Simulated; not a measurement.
# C₆H₅NO: one molecule under many settings

How do the results and run time of C₆H₅NO respond when the settings are drawn wide?

Computed with an electronic-structure code, Gaussian basis. Level: the settings change from run to run.

## (1) The molecule

The structure was relaxed beforehand with PBE0-D4 in a triple-zeta def2 set.

SMILES `O=Nc1ccccc1`, 13 atoms, charge 0, spin multiplicity 1.

Atoms are counted from 1 here; the program's logs count them from 0.

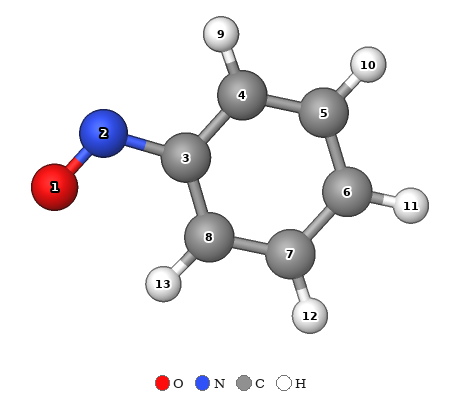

The geometry (oxygen red, nitrogen blue, carbon grey, hydrogen white); atoms are numbered from 1 in the order of the file.

## (2) r2SCAN0/aug-pcseg-2

This run has atoms shaken by 0.08 Å, the search for lower states set to light.

File in.yaml:

```yaml
crystal:
  periodic: [false, false, false]
  atoms:
    - {symbol: O, position_ang: [0.470866, -1.973663, 2.582472]}
    - {symbol: N, position_ang: [-0.026363, -1.029304, 2.264352]}
    - {symbol: C, position_ang: [-0.073718, -0.334303, 1.082702]}
    - {symbol: C, position_ang: [-0.867738, 0.695132, 0.717008]}
    - {symbol: C, position_ang: [-0.697711, 1.198089, -0.316259]}
    - {symbol: C, position_ang: [-0.116463, 0.673624, -1.529991]}
    - {symbol: C, position_ang: [0.872217, -0.385589, -1.169800]}
    - {symbol: C, position_ang: [0.651113, -1.023239, 0.090007]}
    - {symbol: H, position_ang: [-1.354968, 1.144549, 1.528765]}
    - {symbol: H, position_ang: [-1.289830, 2.267784, -0.590304]}
    - {symbol: H, position_ang: [0.019536, 1.309226, -2.462801]}
    - {symbol: H, position_ang: [1.277081, -0.816829, -1.975862]}
    - {symbol: H, position_ang: [1.251293, -1.812198, 0.158647]}
basis:
  gaussian: {orbitals: aug-pcseg-2}
hamiltonian: {xc: {name: r2SCAN0}}
scf: {lower_state_search: light}
output: {forces: true}
```

Launch:

```bash
$ dft run in.yaml --threads 2 --pin off --events-out ev --progress --plain --max-ram 32768MiB --backend cuda --devices 0, --max-vram 18GiB
```

The program printed (excerpt; [...] marks lines left out):

```text
Functional definition: r2SCAN0
  name "r2SCAN0"
  cite "Bursch, Neugebauer, Ehlert & Grimme, J. Chem. Phys. 156, 134105 (2022) doi:10.1063/5.0086040"
  cite "Furness, Kaplan, Ning, Perdew & Sun, J. Phys. Chem. Lett. 11, 8208 (2020) doi:10.1021/acs.jpclett.0c02405"
  cite "Furness, Kaplan, Ning, Perdew & Sun, J. Phys. Chem. Lett. 11, 9248 (2020) doi:10.1021/acs.jpclett.0c03077"
  parent r2scan
[...]
1892 factors; their error is unknown
[...]
mean field -9829.51254697 eV, -361.2279234182 hartree, gradient 3.4e-5 eV, S^2 0.000000; 2 other end points of the search recorded, 1 dependent functions left out
[...]
reference -9829.51256960 eV, -361.2279242499 hartree; 28, 28 occupied and 454, 454 virtual orbitals, 1892 factors
Total energy: -9829.51256960 eV, -361.2279242499 hartree
Atom 0 at     0.470866    -1.973663     2.582472 Å, force     4.977828    -7.971031     0.056106 eV/Å
Atom 1 at    -0.026363    -1.029304     2.264352 Å, force    -7.370825    10.162902     3.241620 eV/Å
Atom 2 at    -0.073718    -0.334303     1.082702 Å, force     3.469497    -7.008793    -3.401679 eV/Å
Atom 3 at    -0.867738     0.695132     0.717008 Å, force    -1.216361    -5.754030    16.232602 eV/Å
Atom 4 at    -0.697711     1.198089    -0.316259 Å, force    -1.484654    11.423023   -19.833056 eV/Å
Atom 5 at    -0.116463     0.673624    -1.529991 Å, force     4.486532    -0.385956     2.911827 eV/Å
Atom 6 at     0.872217    -0.385589    -1.169800 Å, force    -6.582709     2.575442     1.387857 eV/Å
Atom 7 at     0.651113    -1.023239     0.090007 Å, force    -0.259031     5.603706    -3.034272 eV/Å
Atom 8 at    -1.354968     1.144549     1.528765 Å, force    -1.023422     0.696246     0.884327 eV/Å
Atom 9 at    -1.289830     2.267784    -0.590304 Å, force     1.440837    -2.932285     1.014865 eV/Å
Atom 10 at     0.019536     1.309226    -2.462801 Å, force    -0.645856    -1.222039     1.396023 eV/Å
Atom 11 at     1.277081    -0.816829    -1.975862 Å, force     2.318402    -1.813757    -2.410842 eV/Å
Atom 12 at     1.251293    -1.812198     0.158647 Å, force     1.889762    -3.373428     1.554621 eV/Å
Dipole moment:     0.016762     0.354888    -0.729707 e Å
```

Wall time 9 s (1 × H100 (card shared with other runs) with 2 threads of AMD EPYC 7R13, shared host); peak host memory 1.2 GiB.

Largest force 22.936 eV/Å, dipole 3.90 D.

## (3) SVWN5/cc-pVTZ-DK

Options: charge +1, multiplicity 2, density fitting with def2-universal-jkfit.

File in.yaml:

```yaml
crystal:
  periodic: [false, false, false]
  atoms:
    - {symbol: O, position_ang: [0.492199, -1.940359, 2.529108]}
    - {symbol: N, position_ang: [-0.140311, -0.937573, 2.331572]}
    - {symbol: C, position_ang: [-0.054994, -0.410337, 1.001322]}
    - {symbol: C, position_ang: [-0.786339, 0.747648, 0.776883]}
    - {symbol: C, position_ang: [-0.767019, 1.333140, -0.478394]}
    - {symbol: C, position_ang: [-0.017460, 0.753541, -1.491499]}
    - {symbol: C, position_ang: [0.714350, -0.409311, -1.258701]}
    - {symbol: C, position_ang: [0.699341, -0.997458, -0.010547]}
    - {symbol: H, position_ang: [-1.357692, 1.165746, 1.597945]}
    - {symbol: H, position_ang: [-1.332888, 2.237214, -0.668571]}
    - {symbol: H, position_ang: [0.000039, 1.208980, -2.475203]}
    - {symbol: H, position_ang: [1.295057, -0.850026, -2.060755]}
    - {symbol: H, position_ang: [1.255727, -1.901206, 0.206841]}
basis:
  gaussian: {orbitals: cc-pVTZ-DK, fitting: {mean_field: def2-universal-jkfit}}
total_charge: 1
magnetization: {spin_polarized: true, initial_magnetization: 1}
hamiltonian: {xc: {name: SVWN5}}
```

Launched as before.

The program printed:

```text
Functional definition: SVWN5
  name "SVWN5"
  cite "Dirac, Proc. Camb. Phil. Soc. 26, 376 (1930) doi:10.1017/S0305004100016108"
  cite "Slater, Phys. Rev. 81, 385 (1951) doi:10.1103/PhysRev.81.385"
  cite "Vosko, Wilk & Nusair, Can. J. Phys. 58, 1200 (1980) doi:10.1139/p80-159"
  exchange = slater_x
  correlation = vwn5_c
694 factors; integrals over basis functions are off by at most 9.0e-1 eV
mean field evaluation 1: about -9732.3581 eV, gradient 6.5e1 eV
mean field evaluation 2: about -9617.5035 eV, gradient 1.5e2 eV
mean field evaluation 4: about -9736.6471 eV, gradient 5.2e1 eV
mean field evaluation 8: about -9753.9744 eV, gradient 1.9e0 eV
mean field evaluation 16: about -9753.9926 eV, gradient 7.7e-3 eV
mean field evaluation 32: about -9740.3048 eV, gradient 4.0e1 eV
mean field -9753.99258571 eV, -358.4526160312 hartree, gradient 2.6e-5 eV, S^2 0.760743; 6 other end points of the search recorded, 0 dependent functions left out
reference -9753.99262101 eV, -358.4526173284 hartree; 28, 27 occupied and 282, 283 virtual orbitals, 694 factors
Total energy: -9753.99262101 eV, -358.4526173284 hartree
Relativity: scalar
```

Wall time 9 s (1 × H100 (card shared with other runs) with 2 threads of AMD EPYC 7R13, shared host); peak host memory 0.83 GiB.

⟨S²⟩ 0.761.

## (4) revPBE0/aug-cc-pVTZ

This run has D3(BJ) dispersion.

Changes to in.yaml since step 3:

```diff
@@ -17,5 +17,4 @@
 basis:
-  gaussian: {orbitals: cc-pVTZ-DK, fitting: {mean_field: def2-universal-jkfit}}
-total_charge: 1
-magnetization: {spin_polarized: true, initial_magnetization: 1}
-hamiltonian: {xc: {name: SVWN5}}
+  gaussian: {orbitals: aug-cc-pVTZ}
+hamiltonian: {xc: {name: revPBE0}, dispersion: d3bj}
+output: {forces: true}
```

The command is unchanged.

The program printed (excerpt; [...] marks lines left out):

```text
Functional definition: revPBE0
  name "revPBE0"
  cite "Zhang & Yang, Phys. Rev. Lett. 80, 890 (1998) doi:10.1103/PhysRevLett.80.890"
  cite "Adamo & Barone, J. Chem. Phys. 110, 6158 (1999) doi:10.1063/1.478522"
  cite "Perdew, Burke & Ernzerhof, Phys. Rev. Lett. 77, 3865 (1996) doi:10.1103/PhysRevLett.77.3865"
[...]
1926 factors; their error is unknown
[...]
mean field -9836.97222760 eV, -361.5020616252 hartree, gradient 3.8e-5 eV, S^2 0.000000; 0 other end points of the search recorded, 0 dependent functions left out
[...]
reference -9836.97229818 eV, -361.5020642188 hartree; 28, 28 occupied and 455, 455 virtual orbitals, 1926 factors
Total energy: -9837.76166963 eV, -361.5310730844 hartree
Atom 0 at     0.492199    -1.940359     2.529108 Å, force     0.154466    -0.263063     0.085222 eV/Å
[...]
Atom 3 at    -0.786339     0.747648     0.776883 Å, force    -0.088213     0.067466     0.121675 eV/Å
Atom 4 at    -0.767019     1.333140    -0.478394 Å, force    -0.086065     0.137158    -0.028281 eV/Å
Atom 5 at    -0.017460     0.753541    -1.491499 Å, force     0.002177     0.068891    -0.148477 eV/Å
Atom 6 at     0.714350    -0.409311    -1.258701 Å, force     0.087995    -0.067065    -0.120635 eV/Å
Atom 7 at     0.699341    -0.997458    -0.010547 Å, force     0.088123    -0.137565     0.022974 eV/Å
Atom 8 at    -1.357692     1.165746     1.597945 Å, force     0.012061    -0.002750    -0.030357 eV/Å
Atom 9 at    -1.332888     2.237214    -0.668571 Å, force     0.011961    -0.018409     0.002770 eV/Å
Atom 10 at     0.000039     1.208980    -2.475203 Å, force     0.000005    -0.009636     0.019803 eV/Å
Atom 11 at     1.295057    -0.850026    -2.060755 Å, force    -0.012313     0.010399     0.014944 eV/Å
Atom 12 at     1.255727    -1.901206     0.206841 Å, force    -0.014529     0.031563    -0.022066 eV/Å
Dipole moment:    -0.034045     0.376951    -0.671995 e Å
```

Run time: 7.5 s. Hardware: 1 × H100 (card shared with other runs) with 2 threads of AMD EPYC 7R13, shared host; peak host memory 1.1 GiB.

Largest force 0.317 eV/Å, dipole 3.70 D.

## (5) PBE0/def2-TZVPP

This run has atoms shaken by 0.08 Å, D4 dispersion.

File in.yaml:

```yaml
crystal:
  periodic: [false, false, false]
  atoms:
    - {symbol: O, position_ang: [0.608727, -2.001806, 2.557771]}
    - {symbol: N, position_ang: [-0.180932, -0.900672, 2.198601]}
    - {symbol: C, position_ang: [-0.132297, -0.366844, 0.988723]}
    - {symbol: C, position_ang: [-0.806225, 0.737893, 0.845581]}
    - {symbol: C, position_ang: [-1.012810, 1.383398, -0.397801]}
    - {symbol: C, position_ang: [0.023080, 0.770927, -1.424101]}
    - {symbol: C, position_ang: [0.720633, -0.453117, -1.273180]}
    - {symbol: C, position_ang: [0.516334, -0.825412, 0.115647]}
    - {symbol: H, position_ang: [-1.406037, 1.111055, 1.667863]}
    - {symbol: H, position_ang: [-1.213561, 2.452229, -0.605464]}
    - {symbol: H, position_ang: [-0.049683, 1.248832, -2.439381]}
    - {symbol: H, position_ang: [1.265873, -0.923432, -2.209147]}
    - {symbol: H, position_ang: [1.270660, -1.877626, 0.088473]}
basis:
  gaussian: {orbitals: def2-TZVPP}
hamiltonian: {xc: {name: PBE0}, dispersion: d4}
output: {forces: true}
```

Same command.

The program printed (excerpt; [...] marks lines left out):

```text
Functional definition: PBE0
  name "PBE0"
  cite "Adamo & Barone, J. Chem. Phys. 110, 6158 (1999) doi:10.1063/1.478522"
  cite "Perdew, Burke & Ernzerhof, Phys. Rev. Lett. 77, 3865 (1996) doi:10.1103/PhysRevLett.77.3865"
  parent pbe
[...]
1681 factors; their error is unknown
[...]
mean field -9824.53026756 eV, -361.0448280272 hartree, gradient 5.5e-5 eV, S^2 0.000000; 0 other end points of the search recorded, 0 dependent functions left out
[...]
reference -9824.53029879 eV, -361.0448291749 hartree; 28, 28 occupied and 290, 290 virtual orbitals, 1681 factors
Total energy: -9824.83075679 eV, -361.0558708027 hartree
Atom 0 at     0.608727    -2.001806     2.557771 Å, force    -4.216479     6.289789    -2.913283 eV/Å
Atom 1 at    -0.180932    -0.900672     2.198601 Å, force     3.163095    -6.959403     6.942155 eV/Å
[...]
Atom 3 at    -0.806225     0.737893     0.845581 Å, force    -5.989632     7.133946    -1.979679 eV/Å
Atom 4 at    -1.012810     1.383398    -0.397801 Å, force     6.111873    -2.290393    -0.883000 eV/Å
Atom 5 at     0.023080     0.770927    -1.424101 Å, force    -2.961617     0.822201    -1.019804 eV/Å
Atom 6 at     0.720633    -0.453117    -1.273180 Å, force    -2.258573     3.159800     0.881844 eV/Å
Atom 7 at     0.516334    -0.825412     0.115647 Å, force    13.847124   -12.018119   -16.158189 eV/Å
Atom 8 at    -1.406037     1.111055     1.667863 Å, force     0.246950    -0.058977     0.378368 eV/Å
Atom 9 at    -1.213561     2.452229    -0.605464 Å, force    -0.719337    -1.024239     0.458981 eV/Å
Atom 10 at    -0.049683     1.248832    -2.439381 Å, force     0.404146    -0.301171     0.998151 eV/Å
Atom 11 at     1.265873    -0.923432    -2.209147 Å, force    -0.952298     0.719109     2.743479 eV/Å
Atom 12 at     1.270660    -1.877626     0.088473 Å, force    -2.635589     2.754059     1.737682 eV/Å
Dipole moment:    -0.030557     0.530429    -0.894883 e Å
```

Wall time 6.5 s (1 × H100 (card shared with other runs) with 2 threads of AMD EPYC 7R13, shared host); peak host memory 0.89 GiB.

Largest force 24.439 eV/Å, dipole 5.00 D.

## (6) wB97/def2-mTZVP

This run has multiplicity 3, restricted open-shell orbitals, atoms shaken by 0.03 Å.

File in.yaml:

```yaml
crystal:
  periodic: [false, false, false]
  atoms:
    - {symbol: O, position_ang: [0.506588, -1.960684, 2.525308]}
    - {symbol: N, position_ang: [-0.172640, -0.956775, 2.372804]}
    - {symbol: C, position_ang: [-0.020174, -0.400316, 1.005919]}
    - {symbol: C, position_ang: [-0.788682, 0.679835, 0.827078]}
    - {symbol: C, position_ang: [-0.764171, 1.329531, -0.445977]}
    - {symbol: C, position_ang: [-0.013677, 0.755488, -1.470799]}
    - {symbol: C, position_ang: [0.741620, -0.424733, -1.235389]}
    - {symbol: C, position_ang: [0.703966, -1.024824, -0.014720]}
    - {symbol: H, position_ang: [-1.437874, 1.170412, 1.627306]}
    - {symbol: H, position_ang: [-1.397430, 2.221956, -0.644071]}
    - {symbol: H, position_ang: [-0.017831, 1.230468, -2.448291]}
    - {symbol: H, position_ang: [1.288458, -0.861560, -2.050135]}
    - {symbol: H, position_ang: [1.212042, -1.883203, 0.207985]}
basis:
  gaussian: {orbitals: def2-mTZVP}
magnetization: {spin_polarized: false, initial_magnetization: 2}
hamiltonian: {xc: {name: wB97}}
```

Launch:

```bash
$ dft run in.yaml --threads 2 --pin off --events-out ev --progress --plain --max-ram 32768MiB --backend cpu
```

The program printed (excerpt; [...] marks lines left out):

```text
Functional definition: wB97
  name "wB97"
  cite "Chai & Head-Gordon, J. Chem. Phys. 128, 084106 (2008) doi:10.1063/1.2834918"
  cite "Becke, J. Chem. Phys. 107, 8554 (1997) doi:10.1063/1.475007"
[...]
  # The coefficients of nought are those of the uniform gas.
[...]
      + integral(e_c_pw_opposite_spin*poly(b97_u_opposite, 1, cos1, cos2, cos3, cos4))
1614 factors; their error is unknown
510 factors; integrals over basis functions are off by at most 1.9e-5 eV
[...]
mean field -9837.70357857 eV, -361.5289382775 hartree, gradient 4.2e-5 eV, S^2 2.000000; 0 other end points of the search recorded, 0 dependent functions left out
reference -9837.70356838 eV, -361.5289379030 hartree; 29, 27 occupied and 143, 145 virtual orbitals, 1614 factors
Total energy: -9837.70356838 eV, -361.5289379030 hartree
```

Run time: 15 s. Hardware: 2 threads of AMD EPYC 7R13, shared host; peak memory 0.55 GiB.

## (7) wPBEh/aug-pcseg-2

This run has charge +1, multiplicity 2.

File in.yaml:

```yaml
crystal:
  periodic: [false, false, false]
  atoms:
    - {symbol: O, position_ang: [0.492199, -1.940359, 2.529108]}
    - {symbol: N, position_ang: [-0.140311, -0.937573, 2.331572]}
    - {symbol: C, position_ang: [-0.054994, -0.410337, 1.001322]}
    - {symbol: C, position_ang: [-0.786339, 0.747648, 0.776883]}
    - {symbol: C, position_ang: [-0.767019, 1.333140, -0.478394]}
    - {symbol: C, position_ang: [-0.017460, 0.753541, -1.491499]}
    - {symbol: C, position_ang: [0.714350, -0.409311, -1.258701]}
    - {symbol: C, position_ang: [0.699341, -0.997458, -0.010547]}
    - {symbol: H, position_ang: [-1.357692, 1.165746, 1.597945]}
    - {symbol: H, position_ang: [-1.332888, 2.237214, -0.668571]}
    - {symbol: H, position_ang: [0.000039, 1.208980, -2.475203]}
    - {symbol: H, position_ang: [1.295057, -0.850026, -2.060755]}
    - {symbol: H, position_ang: [1.255727, -1.901206, 0.206841]}
basis:
  gaussian: {orbitals: aug-pcseg-2}
total_charge: 1
magnetization: {spin_polarized: true, initial_magnetization: 1}
hamiltonian: {xc: {name: wPBEh}}
output: {forces: true}
```

Launch:

```bash
$ dft run in.yaml --threads 2 --pin off --events-out ev --progress --plain --max-ram 32768MiB --backend cuda --devices 0, --max-vram 18GiB
```

The program printed (excerpt; [...] marks lines left out):

```text
Functional definition: wPBEh
  name "wPBEh"
  cite "Heyd, Scuseria & Ernzerhof, J. Chem. Phys. 118, 8207 (2003) doi:10.1063/1.1564060"
  cite "Krukau, Vydrov, Izmaylov & Scuseria, J. Chem. Phys. 125, 224106 (2006) doi:10.1063/1.2404663"
  cite "Heyd & Scuseria, J. Chem. Phys. 120, 7274 (2004) doi:10.1063/1.1668634"
  cite "Ernzerhof & Perdew, J. Chem. Phys. 109, 3313 (1998) doi:10.1063/1.476928"
  cite "Perdew, Burke & Ernzerhof, Phys. Rev. Lett. 77, 3865 (1996) doi:10.1103/PhysRevLett.77.3865"
  parent pbe
[...]
1892 factors; their error is unknown
211 factors; integrals over basis functions are off by at most 2.1e-6 eV
[...]
mean field -9822.70297252 eV, -360.9776761731 hartree, gradient 3.2e-5 eV, S^2 0.779263; 2 other end points of the search recorded, 5 dependent functions left out
[...]
Atom 3 at    -0.786339     0.747648     0.776883 Å, force    -0.665343     0.986106    -0.065479 eV/Å
Atom 4 at    -0.767019     1.333140    -0.478394 Å, force    -0.230834     0.086010     0.501304 eV/Å
Atom 5 at    -0.017460     0.753541    -1.491499 Å, force    -0.109073     0.194323    -0.078810 eV/Å
Atom 6 at     0.714350    -0.409311    -1.258701 Å, force     0.231952    -0.557056     0.460049 eV/Å
Atom 7 at     0.699341    -0.997458    -0.010547 Å, force     0.692422    -0.718644    -0.560494 eV/Å
Atom 8 at    -1.357692     1.165746     1.597945 Å, force    -0.021089     0.086069    -0.114971 eV/Å
Atom 9 at    -1.332888     2.237214    -0.668571 Å, force     0.022297    -0.065966     0.069804 eV/Å
Atom 10 at     0.000039     1.208980    -2.475203 Å, force     0.000855    -0.019562     0.037699 eV/Å
Atom 11 at     1.295057    -0.850026    -2.060755 Å, force    -0.013747    -0.034134     0.110301 eV/Å
Atom 12 at     1.255727    -1.901206     0.206841 Å, force     0.052517     0.020411    -0.196213 eV/Å
Dipole moment:    -0.024713     0.101393    -0.135059 e Å
```

Run time: 21 s. Hardware: 1 × H100 (card shared with other runs) with 2 threads of AMD EPYC 7R13, shared host; peak host memory 1.3 GiB.

Largest force 4.783 eV/Å, ⟨S²⟩ 0.779.

## (8) r2SCANh/def2-TZVPD

This run has multiplicity 3, D3(BJ) with three-body dispersion.

Changes to in.yaml since step 7:

```diff
@@ -17,6 +17,4 @@
 basis:
-  gaussian: {orbitals: aug-pcseg-2}
-total_charge: 1
-magnetization: {spin_polarized: true, initial_magnetization: 1}
-hamiltonian: {xc: {name: wPBEh}}
-output: {forces: true}
+  gaussian: {orbitals: def2-TZVPD}
+magnetization: {spin_polarized: true, initial_magnetization: 2}
+hamiltonian: {xc: {name: r2SCANh}, dispersion: d3bjatm}
```

The command is unchanged.

The program printed (excerpt; [...] marks lines left out):

```text
Functional definition: r2SCANh
  name "r2SCANh"
  cite "Bursch, Neugebauer, Ehlert & Grimme, J. Chem. Phys. 156, 134105 (2022) doi:10.1063/5.0086040"
  cite "Furness, Kaplan, Ning, Perdew & Sun, J. Phys. Chem. Lett. 11, 8208 (2020) doi:10.1021/acs.jpclett.0c02405"
  cite "Furness, Kaplan, Ning, Perdew & Sun, J. Phys. Chem. Lett. 11, 9248 (2020) doi:10.1021/acs.jpclett.0c03077"
  parent r2scan
[...]
1662 factors; their error is unknown
[...]
mean field -9835.22456401 eV, -361.4378361728 hartree, gradient 6.7e-5 eV, S^2 2.034181; 0 other end points of the search recorded, 0 dependent functions left out
reference -9835.22458418 eV, -361.4378369138 hartree; 29, 27 occupied and 315, 317 virtual orbitals, 1662 factors
Total energy: -9835.33044520 eV, -361.4417272345 hartree
```

It took 7.5 s on 1 × H100 (card shared with other runs) with 2 threads of AMD EPYC 7R13, shared host; peak host memory 1 GiB.

⟨S²⟩ 2.034.

[end of part 1 of 2]
